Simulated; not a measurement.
**The false plateau in GW convergence: Bi2Te2PbS2 (R-3m)**

Aim: vary empty bands and screening cutoff apart and together in G0W0 on Bi2Te2PbS2 (R-3m).

Calculated with an electronic-structure code; G0W0 on PBE, plane waves, PAW; PAW set soft_1.

## (1) Set-up

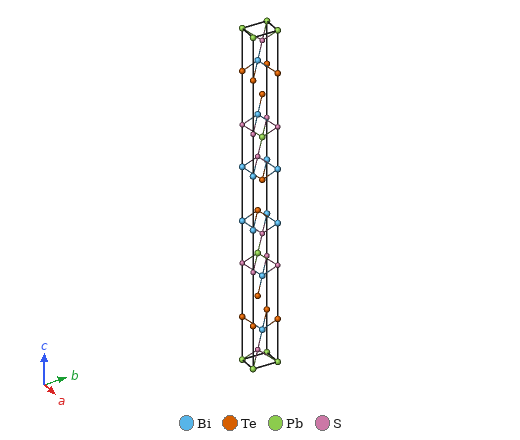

Start, viewed slightly off an axis; bismuth blue, tellurium orange, lead green, sulfur pink. This picture shows the conventional cell, with its axes. Bonds to atoms that aren't drawn are left out. Some periodic images of atoms are drawn too.

Structure file:

```cif
data_structure
_symmetry_space_group_name_H-M 'R-3m:H'
_symmetry_Int_Tables_number 166
_cell_length_a 4.2701
_cell_length_b 4.2701
_cell_length_c 40.4129
_cell_angle_alpha 90.000
_cell_angle_beta 90.000
_cell_angle_gamma 120.000
_cell_volume 638.16
loop_
_atom_site_label
_atom_site_type_symbol
_atom_site_symmetry_multiplicity
_atom_site_Wyckoff_symbol
_atom_site_fract_x
_atom_site_fract_y
_atom_site_fract_z
_atom_site_occupancy
Bi1 Bi 6 c 0.66667 0.33333 0.91472 1
Te1 Te 6 c 0.00000 0.00000 0.87066 1
Pb1 Pb 3 a 0.00000 0.00000 0.00000 1
S1 S 6 c 0.33333 0.66667 0.95801 1
```

The cell and positions come from the Crystallography Open Database and are kept as given unless a step says otherwise. Spin-orbit coupling is left out unless a step names it.

## (2) 170 empty bands, screening to 50 eV

Now the one-shot GW correction: screening in the RPA, then the self-energy of the levels asked for. This step takes PAW set soft_1 files.

input.yaml

```yaml
crystal:
  lattice:
    - [2.13505, 1.2326716922, 13.4709566667]
    - [-2.13505, 1.2326716922, 13.4709566667]
    - [0.0, -2.4653433845, 13.4709566667]
  atoms:
    - { symbol: Bi, position: [0.58139, 0.58139, 0.58139] }
    - { symbol: Bi, position: [0.41861, 0.41861, 0.41861] }
    - { symbol: Te, position: [0.87066, 0.87066, 0.87066] }
    - { symbol: Te, position: [0.12934, 0.12934, 0.12934] }
    - { symbol: Pb, position: [0.0, 0.0, 0.0] }
    - { symbol: S, position: [0.29134, 0.29134, 0.29134] }
    - { symbol: S, position: [0.70866, 0.70866, 0.70866] }
kpoints:
  mp_grid: { grid: [4, 4, 4] }
hamiltonian:
  xc: pbe
  pseudopotentials: { kind: paw, paw: { folder: soft_1 } }
scf:
  occupations: { method: fixed }
gw:
  n_empty_bands: 170
  ecut_chi: 50
  qp_bands: [v2, c2]
  qp_kpoints: band_edges
  screening: { model: contour_deformation }
```

The run is started by

```console
dft run input.yaml --threads 2 --pin off --max-ram 92160MiB --backend cuda --events-out ev --progress --plain --runs-dir out --devices 1 --max-vram 13GiB
```

Numbers of over 12 decimals in the logs are rounded to 6 here.

The program printed:

```text
GPUs: using 1 of 1 available (devices: 1).
Engine: dft, x86_64-unknown-linux-gnu
Pseudopotentials: kind: paw
Pseudopotential: Bi, paw, valence charge 15, recommended cutoff 420 eV (normal), soft_1/Bi.paw
Pseudopotential: Te, paw, valence charge 16, recommended cutoff 420 eV (normal), soft_1/Te.paw
Pseudopotential: Pb, paw, valence charge 14, recommended cutoff 420 eV (normal), soft_1/Pb.paw
Pseudopotential: S, paw, valence charge 6, recommended cutoff 420 eV (normal), soft_1/S.paw
Functional definition: PBE
  parameter kappa = 0.804
  parameter beta = 0.066725
  exchange = pbe_x(kappa = kappa, mu = beta*pi^2/3)
  correlation = pbe_c(beta = beta)
device memory: the entry about to start is reckoned to put 4.1 GiB on a device that reports 37.6 GiB free (of which the cap on the GPU budget leaves the run 13.0 GiB)
GPU FFT provider: cuFFT
GPU libraries: cuBLAS 13.8.2, cuFFT 12.4.0, cuSOLVER 12.3.4
Crystal: 7 atoms, lattice volume = 212.718 Å³
Basis set: ecut = 420 eV, 4143 PW (Γ)
Bands: 53, of which v1, the nominal top of the filled ones, is band 44 counted from 1 (43 counted from 0)
Symmetry: 12 space group operations
Space group: R-3m (ITA 166), of the structure as read, at distance tolerance 6.0e-5 Å
k-points: 13 of 64
Non-local potential: Bi, projectors of the file, l = 0: 2, l = 1: 2, l = 2: 2, l = 3: 1
Non-local potential: Te, projectors of the file, l = 0: 2, l = 1: 2, l = 2: 2, l = 3: 1
Non-local potential: Pb, projectors of the file, l = 0: 2, l = 1: 2, l = 2: 2, l = 3: 1
Non-local potential: S, projectors of the file, l = 0: 2, l = 1: 2, l = 2: 1
PAW form: soft (Blöchl's): semilocal exchange-correlation on the pseudo side does not see the compensation charge
PAW one-centre angular grid: Bi, 590 points (default); XC on 64 Gauss nodes
PAW one-centre angular grid: Te, 590 points (default); XC on 64 Gauss nodes
PAW one-centre angular grid: Pb, 590 points (default); XC on 64 Gauss nodes
PAW one-centre angular grid: S, 110 points (default); XC on 64 Gauss nodes
Initial density: superposition of atomic densities (chi_scale 0.1, normalization cell, long waves 71 % of neutral atoms (reshape's long-wave potential 1.71 eV rms, cloud 2.94 Å wide))
Initial wavefunctions: pseudopotential atomic-orbital guess
GPU buffer pool allocated for 884736 grid points (all kernels)
GPU transforms: local potential and band sums: pruned to the plane-wave sphere, on 96×96×96
Functional: x = pbe(κ = 0.804, μ = 0.219515), c = pbe(β = 0.066725)
SCF iter   1: F=—  HF=-52475.887975 eV  |F-HF|=—  |Δ(HF+E_count)|=         —  Δρ=2.56e-2  dr2=1.56e1  ethr=3.10e-3  ⟨swp⟩=5.0  Hψ=2345  notcnv=0  defer=50
preconditioner: auto → Resta (q_TF=auto, 2.355 Å⁻¹)  ε∞=3.9  [insulator: Δε(μ)=0.779 eV  Ē_g=10.293 eV  n_scr=52 (ndim 8)  ℏωp=17.6 eV  f_vac=0.006  ε∞_Penn≈3.9]
SCF iter   2: F=—  HF=-52474.690544 eV  |F-HF|=—  |Δ(HF+E_count)|=    1.20e0  Δρ=1.93e-2  dr2=6.63e0  ethr=3.10e-3  ⟨swp⟩=4.0  Hψ=1463  notcnv=0  defer=80
SCF iter   3: F=—  HF=-52474.128138 eV  |F-HF|=—  |Δ(HF+E_count)|=   5.62e-1  Δρ=9.49e-3  dr2=4.20e-1  ethr=3.10e-3  ⟨swp⟩=2.8  Hψ=905  notcnv=0  defer=72
SCF iter   4: F=—  HF=-52474.073934 eV  |F-HF|=—  |Δ(HF+E_count)|=   5.42e-2  Δρ=2.99e-3  dr2=2.27e-2  ethr=4.78e-4  ⟨swp⟩=2.9  Hψ=931  notcnv=0  defer=89
SCF iter   5: F=—  HF=-52474.076728 eV  |F-HF|=—  |Δ(HF+E_count)|=   2.79e-3  Δρ=1.01e-3  dr2=3.10e-3  ethr=2.58e-5  ⟨swp⟩=3.0  Hψ=864  notcnv=0  defer=90
SCF iter   6: F=—  HF=-52474.077544 eV  |F-HF|=—  |Δ(HF+E_count)|=   8.16e-4  Δρ=2.71e-4  dr2=2.05e-4  ethr=3.53e-6  ⟨swp⟩=2.0  Hψ=1109  notcnv=0  defer=90
SCF iter   7: F=—  HF=-52474.077802 eV  |F-HF|=—  |Δ(HF+E_count)|=   2.58e-4  Δρ=7.32e-5  dr2=1.61e-5  ethr=2.33e-7  ⟨swp⟩=2.0  Hψ=973  notcnv=0  defer=89
SCF iter   8: F=—  HF=-52474.077829 eV  |F-HF|=—  |Δ(HF+E_count)|=   2.68e-5  Δρ=2.05e-5  dr2=1.73e-6  ethr=1.82e-8  ⟨swp⟩=2.0  Hψ=920  notcnv=0  defer=63
[...]
E sigma→0 (E₀):  -52474.077830 eV
Fermi energy:    8.404687 eV
--- Per-component energies (eV) ---
  E_band       = -822.147817
  E_kinetic    = 1348.325275
  E_local      = -7592.026929  (includes V_loc(G=0)·N_el)
  E_nonlocal   = 1322.774442
  E_hartree    = 3263.631267
  E_xc         = -933.031832
  E_vxc        = -770.157034  (∫ρ·V_xc dr)
  E_paw        = -42271.827138  (= ΣΔE_a)
  E_vpaw       = -1658.328460  (= ΣTr[D̂ρ^β])
  E_aug_tail   = 0.000587  (compensation charges beyond the density's cutoff)
  E_ewald      = -7611.923501
  E_smearing   = -0.000000  (= −TS)
  E_closure    = -0.000000  (closes the sum)
  Σ components = -52474.077830   (vs F -52474.077830, Δ=0.00e0)
--- Band table (eV; the first three rows and the last of 13) ---
  k-point 0: bands = [... 40 lower, 7.5282, 7.5378, 7.5378, 7.9748, 9.2203, 9.6996, 10.0023, 10.0023, ... 5 higher]
  k-point 1: bands = [... 40 lower, 7.0519, 7.2525, 7.5472, 7.8499, 9.7145, 10.0520, 10.4151, 10.9381, ... 5 higher]
  k-point 2: bands = [... 40 lower, 6.8601, 6.9331, 6.9980, 7.5898, 9.7457, 10.2495, 10.4543, 10.7467, ... 5 higher]
  k-point 12: bands = [... 40 lower, 7.3645, 7.5963, 7.5963, 8.4047, 8.7439, 9.7889, 9.7889, 9.9437, ... 5 higher]
--- G₀W₀: contour deformation, 7 samples at zero and on the imaginary axis and 1 off it, 64 q-points, 170 empty bands' worth ---
  eigenvalues of the whole cell's RPA ε∞ on this k-mesh (on a slab, of 1 + 4πα/V) = 20.2324, 20.2324, 29.9828; static W/v taken at q = 0 is 0.109950
  gw.qp_kpoints: band_edges: 9 of 13 stored k-points solved, in 1 pass; an edge of the gap read off the rows below is read off those points alone
    valence top: of the k-points left out ik 3 came nearest to being solved in a further pass, in band 44 (counted from 1, as in the quasiparticle table): it holds the edge there only if its correction is more favourable than any solved in that band by at least 0.644 eV; those differ by 0.084 eV
    conduction bottom: of the k-points left out ik 9 came nearest to being solved in a further pass, in band 45 (counted from 1, as in the quasiparticle table): it holds the edge there only if its correction is more favourable than any solved in that band by at least 0.784 eV; those differ by 0.095 eV
  `?` marks the rows in doubt; gw_qp.tsv's column doubts and the gw_qp event give each row's grounds
    ik  band        ε_KS         Σx   Σc(E_QP)       V_xc       Z   E_QP_lin       E_QP  E_QP is
     0    43      7.5378   -15.5844     1.6274   -13.9559  0.7565     7.5366     7.5366  root
     0    44      7.9748   -14.0497     0.6355   -13.4992  0.7603     8.0595     8.0598  root
     0    45      9.2203   -10.1299    -2.5389   -12.9893  0.7602     9.5359     9.5407  root
     0    46      9.6996   -10.0430    -2.9244   -13.3954  0.8174    10.1368    10.1276  root
     1    43      7.5472   -15.6085     1.4606   -14.2111  0.7524     7.6104     7.6105  root
     1    44      7.8499   -15.6818     1.2641   -14.5301  0.7530     7.9618     7.9623  root
     1    45      9.7145   -10.0983    -2.7572   -13.2650  0.7720    10.1083    10.1240  root
     1    46     10.0520    -9.7046    -2.9294   -13.0426  0.7697    10.4422    10.4606  root
     2    43      6.9980   -14.7856     1.4713   -13.3110  0.7739     6.9946     6.9946  root
     2    44      7.5898   -15.9857     1.3624   -14.7319  0.7625     7.6986     7.6984  root
     2    45      9.7457    -9.1927    -2.8426   -12.3564  0.7791    10.0619    10.0668  root
     2    46     10.2495    -9.0716    -2.9800   -12.4591  0.8171    10.6490    10.6570  root
     6    43      7.2446   -16.3829     2.0158   -14.3636  0.7474     7.2411     7.2411  root
     6    44      7.8452   -15.7559     1.1726   -14.6942  0.7687     7.9564     7.9560  root
     6    45      9.3100    -9.1594    -2.7006   -12.1863  0.7949     9.6303     9.6363  root ?
[...]
7    45      8.9981   -10.3202    -2.2591   -12.8939  0.7800     9.3057     9.3127  root ?
[...]
8    45      9.4596    -9.5462    -2.7391   -12.6787  0.7892     9.8266     9.8529  root ?
[...]
11    44      7.7724   -16.4319     1.5053   -15.0419  0.7630     7.8880     7.8876  root
    11    45      9.9411    -9.0509    -2.9382   -12.3786  0.7873    10.2999    10.3306  root ?
    11    46     10.1901    -9.4808    -3.0021   -12.9168  0.7843    10.6270    10.6240  root
    12    43      7.5963   -15.7764     1.6596   -14.1182  0.7571     7.5977     7.5977  root
    12    44      8.4047   -15.1506     0.5099   -14.8101  0.7770     8.5750     8.5741  root
    12    45      8.7439    -9.4859    -2.3034   -12.1491  0.7973     9.0353     9.1038  root ?
    12    46      9.7889    -9.5467    -2.8762   -12.8394  0.7794    10.2017    10.2054  root
[key lines of the parts left out:]
SCF converged after 9 iterations
Free energy (F): -52474.077830 eV
```

It took 31 s on 1 × NVIDIA H100 80GB HBM3 (shared by 6 runs) with 2 threads of AMD EPYC 7R13 (Zen 3), shared host; peak memory 1.5 GiB; 50 s of CPU time.

This step gave:

```yaml
bands_summed: 214
rpa_eps_infinity_on_this_mesh_eigenvalues: 20.23, 20.23, 29.98
plane_waves_in_the_screening_matrix: 189
q_points_in_the_mesh: 64
g0w0_gap_on_the_mesh: 0.5297 eV
k_of_the_valence_top: -0.5, -0.5, -0.5
k_of_the_conduction_bottom: -0.5, -0.5, -0.5
starting_gap_on_the_mesh: 0.3393 eV
z_at_the_valence_top: 0.7770
z_at_the_conduction_bottom: 0.7973
least_direct_g0w0_gap_on_the_computed_points: 0.5297 eV
```

The gap on the mesh goes from 0.34 eV to 0.53 eV, a correction of +0.19 eV. The program marks an edge row as in doubt. Between the two edge states, bare exchange in place of the xc potential would open the gap by 3.00 eV, and correlation takes back 2.81 eV.

## (3) 887 empty bands, screening to 50 eV

input.yaml, as its differences from that of step 2:

```diff
@@ -21,3 +21,3 @@
 gw:
-  n_empty_bands: 170
+  n_empty_bands: 887
   ecut_chi: 50
```

The program printed:

```text
GPUs: using 1 of 1 available (devices: 1).
[...]
GPU FFT provider: cuFFT
GPU libraries: cuBLAS 13.8.2, cuFFT 12.4.0, cuSOLVER 12.3.4
Crystal: 7 atoms, lattice volume = 212.718 Å³
Basis set: ecut = 420 eV, 4143 PW (Γ)
Bands: 53, of which v1, the nominal top of the filled ones, is band 44 counted from 1 (43 counted from 0)
Symmetry: 12 space group operations
[...]
k-points: 13 of 64
[...]
1    46     10.0520    -9.7046    -3.2013   -13.0426  0.7693    10.1882    10.1887  root
[...]
12    43      7.5963   -15.7764     1.4226   -14.1182  0.7569     7.3630     7.3607  root
    12    44      8.4047   -15.1506     0.2556   -14.8101  0.7767     8.3200     8.3197  root
    12    45      8.7439    -9.4859    -2.6170   -12.1491  0.7969     8.7901     8.7902  root
    12    46      9.7889    -9.5467    -3.1468   -12.8394  0.7788     9.9339     9.9348  root
[key lines of the parts left out:]
SCF converged after 9 iterations
Free energy (F): -52474.077830 eV
Fermi energy:    8.404687 eV
```

The job ended after 3.3 min (1 × NVIDIA H100 80GB HBM3 (shared by 6 runs) with 2 threads; peak memory 2.6 GiB; 5.8 min of CPU time).

Numbers from this step:

```yaml
bands_summed: 931
rpa_eps_infinity_on_this_mesh_eigenvalues: 20.27, 20.27, 30.03
plane_waves_in_the_screening_matrix: 189
g0w0_gap_on_the_mesh: 0.4705 eV
k_of_the_valence_top: -0.5, -0.5, -0.5
k_of_the_conduction_bottom: -0.5, -0.5, -0.5
starting_gap_on_the_mesh: 0.3393 eV
least_direct_g0w0_gap_on_the_computed_points: 0.4705 eV
```

Against the run with 4×4×4 mesh, 170 empty bands, screening to 50 eV, PAW set soft_1 files, the gap moves by −0.06 eV.

## (4) 483 empty bands, screening to 100 eV

Another rung: the empty bands reach about as high as the screening cutoff, so the two stay in balance.

input.yaml, as its differences from that of step 3:

```diff
@@ -21,4 +21,4 @@
 gw:
-  n_empty_bands: 887
-  ecut_chi: 50
+  n_empty_bands: 483
+  ecut_chi: 100
   qp_bands: [v2, c2]
```

The program printed:

```text
GPUs: using 1 of 1 available (devices: 1).
[...]
GPU FFT provider: cuFFT
GPU libraries: cuBLAS 13.8.2, cuFFT 12.4.0, cuSOLVER 12.3.4
Crystal: 7 atoms, lattice volume = 212.718 Å³
Basis set: ecut = 420 eV, 4143 PW (Γ)
Bands: 53, of which v1, the nominal top of the filled ones, is band 44 counted from 1 (43 counted from 0)
Symmetry: 12 space group operations
[...]
k-points: 13 of 64
[...]
11    46     10.1901    -9.4808    -3.3508   -12.9168  0.7811    10.2751    10.2752  root
    12    43      7.5963   -15.7764     1.2484   -14.1182  0.7529     7.2071     7.1864  root ?
    12    44      8.4047   -15.1506     0.0825   -14.8101  0.7721     8.1514     8.1467  root
    12    45      8.7439    -9.4859    -2.6812   -12.1491  0.7946     8.7259     8.7260  root
    12    46      9.7889    -9.5467    -3.2283   -12.8394  0.7765     9.8532     9.8533  root
[key lines of the parts left out:]
SCF converged after 9 iterations
Free energy (F): -52474.077830 eV
Fermi energy:    8.404687 eV
```

Elapsed: 80 s, on 1 × NVIDIA H100 80GB HBM3 (shared by 6 runs) with 2 threads; peak memory 2.3 GiB.

The G0W0 gap on the mesh is 0.579 eV.

## (5) 2509 empty bands, screening to 100 eV

input.yaml, as its differences from that of step 4:

```diff
@@ -21,3 +21,3 @@
 gw:
-  n_empty_bands: 483
+  n_empty_bands: 2509
   ecut_chi: 100
```

The program printed:

```text
GPUs: using 1 of 1 available (devices: 1).
[...]
GPU FFT provider: cuFFT
GPU libraries: cuBLAS 13.8.2, cuFFT 12.4.0, cuSOLVER 12.3.4
Crystal: 7 atoms, lattice volume = 212.718 Å³
Basis set: ecut = 420 eV, 4143 PW (Γ)
Bands: 53, of which v1, the nominal top of the filled ones, is band 44 counted from 1 (43 counted from 0)
Symmetry: 12 space group operations
[...]
k-points: 13 of 64
[...]
11    46     10.1901    -9.4808    -3.4717   -12.9168  0.7809    10.1542    10.1544  root
    12    43      7.5963   -15.7764     1.1834   -14.1182  0.7529     7.0959     7.1215  root
    12    44      8.4047   -15.1506    -0.0793   -14.8101  0.7719     8.0141     7.9848  root ?
    12    45      8.7439    -9.4859    -2.7914   -12.1491  0.7944     8.6152     8.6158  root
    12    46      9.7889    -9.5467    -3.3450   -12.8394  0.7767     9.7365     9.7366  root
[key lines of the parts left out:]
SCF converged after 9 iterations
Free energy (F): -52474.077830 eV
Fermi energy:    8.404687 eV
```

Wall time 8.5 min (1 × NVIDIA H100 80GB HBM3 (shared by 6 runs) with 2 threads); peak memory 7.7 GiB.

The G0W0 gap on the mesh is 0.631 eV.

## (6) 170 empty bands, screening to 150 eV

input.yaml, as its differences from that of step 5:

```diff
@@ -21,4 +21,4 @@
 gw:
-  n_empty_bands: 2509
-  ecut_chi: 100
+  n_empty_bands: 170
+  ecut_chi: 150
   qp_bands: [v2, c2]
```

The program printed:

```text
GPUs: using 1 of 1 available (devices: 1).
[...]
GPU FFT provider: cuFFT
GPU libraries: cuBLAS 13.8.2, cuFFT 12.4.0, cuSOLVER 12.3.4
Crystal: 7 atoms, lattice volume = 212.718 Å³
Basis set: ecut = 420 eV, 4143 PW (Γ)
Bands: 53, of which v1, the nominal top of the filled ones, is band 44 counted from 1 (43 counted from 0)
Symmetry: 12 space group operations
[...]
k-points: 13 of 64
[...]
11    46     10.1901    -9.4808    -3.0149   -12.9168  0.7825    10.6055    10.6111  root
    12    43      7.5963   -15.7764     1.5910   -14.1182  0.7537     7.5290     7.5290  root
    12    44      8.4047   -15.1506     0.4166   -14.8101  0.7729     8.4810     8.4807  root
    12    45      8.7439    -9.4859    -2.3859   -12.1491  0.7954     9.0139     9.0212  root ?
    12    46      9.7889    -9.5467    -2.8866   -12.8394  0.7776    10.1840    10.1950  root
[key lines of the parts left out:]
SCF converged after 9 iterations
Free energy (F): -52474.077830 eV
Fermi energy:    8.404687 eV
```

Elapsed: 64 s, on 1 × NVIDIA H100 80GB HBM3 (shared by 6 runs) with 2 threads; peak memory 2.9 GiB.

The G0W0 gap on the mesh is 0.540 eV.

## (7) 887 empty bands, screening to 150 eV

input.yaml, as its differences from that of step 6:

```diff
@@ -21,3 +21,3 @@
 gw:
-  n_empty_bands: 170
+  n_empty_bands: 887
   ecut_chi: 150
```

The program printed:

```text
GPUs: using 1 of 1 available (devices: 1).
[...]
GPU FFT provider: cuFFT
GPU libraries: cuBLAS 13.8.2, cuFFT 12.4.0, cuSOLVER 12.3.4
Crystal: 7 atoms, lattice volume = 212.718 Å³
Basis set: ecut = 420 eV, 4143 PW (Γ)
Bands: 53, of which v1, the nominal top of the filled ones, is band 44 counted from 1 (43 counted from 0)
Symmetry: 12 space group operations
[...]
k-points: 13 of 64
[...]
1    46     10.0520    -9.7046    -3.4196   -13.0426  0.7654     9.9702     9.9704  root
[...]
12    43      7.5963   -15.7764     1.1668   -14.1182  0.7522     7.0715     7.1048  root
    12    44      8.4047   -15.1506    -0.0904   -14.8101  0.7712     7.9755     7.9737  root
    12    45      8.7439    -9.4859    -2.8015   -12.1491  0.7940     8.6049     8.6056  root
    12    46      9.7889    -9.5467    -3.3497   -12.8394  0.7759     9.7318     9.7319  root
[key lines of the parts left out:]
SCF converged after 9 iterations
Free energy (F): -52474.077830 eV
Fermi energy:    8.404687 eV
```

It took 2 min on 1 × NVIDIA H100 80GB HBM3 (shared by 6 runs) with 2 threads; peak memory 3.9 GiB.

The G0W0 gap on the mesh is 0.632 eV.

(Continued in part 2 of 2.)

[Paths, hosts, dates, memory and timing lines, banners, echoed tables and standing remarks are left out of the program output.]

[Logs are printed without paths, hosts, clocks, repeated set-up lines and the standing remarks that a program may print on its own settings, such as how far it seeks lower states.]

[Runs of the session that timed out or met a known fault of the program may be left out.]

[Cells called generated may have been cut or substituted from an entry of the Crystallography Open Database or the Materials Project.]

[Hosts, paths, dates, database ids (printed as entryN), source tags and the programs' standing remarks are cut or masked in the printed files.]
